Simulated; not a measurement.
# NaScSe₂: the dielectric function

NaScSe₂ in the trigonal space group R3̄m, with a = 3.919 Å and c = 20.708 Å. The run used PBE, for independent particles, on a mesh of 14 × 14 × 14 k-points, with Gaussian lines of 0.25 eV full width.

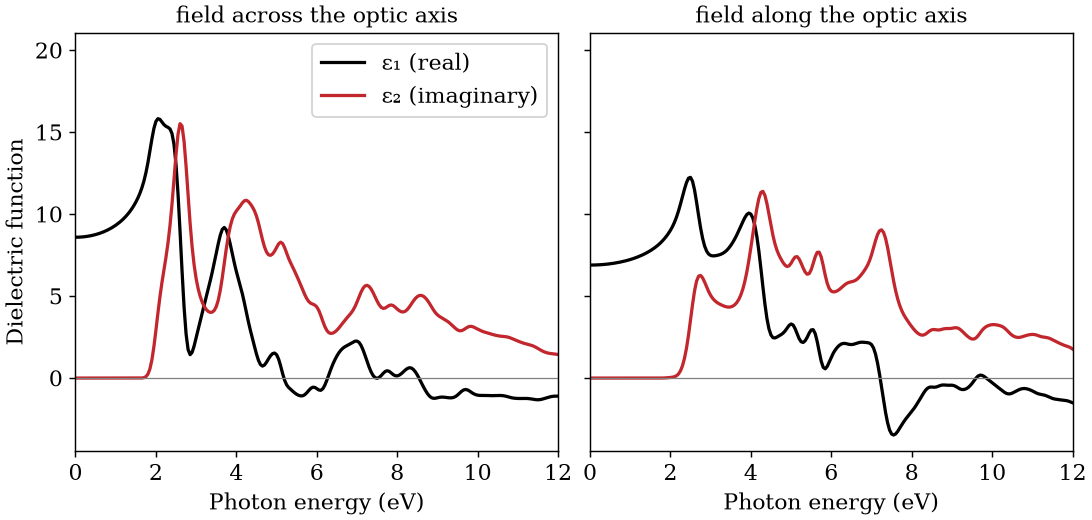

The curve of ε₁ starts from ε∞ = 8.59 with the field across the optic axis, which gives a refractive index of 2.93 for light well below the gap. ε₂ is largest at 2.6 eV, where it reaches 15.5, with further clear peaks at 4.2, 7.2 and 8.6 eV. ε₁ first turns negative at 5.2 eV. With the field along the optic axis, ε₁ starts from 6.89 (an index of 2.62). ε₂ is largest at 4.3 eV, where it reaches 11.4, with further clear peaks at 2.7, 5.7 and 7.2 eV. ε₁ first turns negative at 7.2 eV. The smallest vertical gap on the mesh is 1.93 eV.

The attraction between electron and hole is left out; it would move strength to lower energies. Local fields are left out too. The smallest gap of all, 1.30 eV on the mesh, is indirect; the weak absorption that sets in there needs phonons and is missing here. PBE as a rule gives too small gaps, so direct absorption probably starts at a higher energy in the real crystal.

Values given without a source come from calculations.

Run time: 1.7 min on 4 threads of Arm Neoverse V2, shared host (SCF and optical response, PBE, NaScSe2, 4 atoms, k-mesh 7×7×7, cutoff 420 eV, dense mesh 14×14×14).
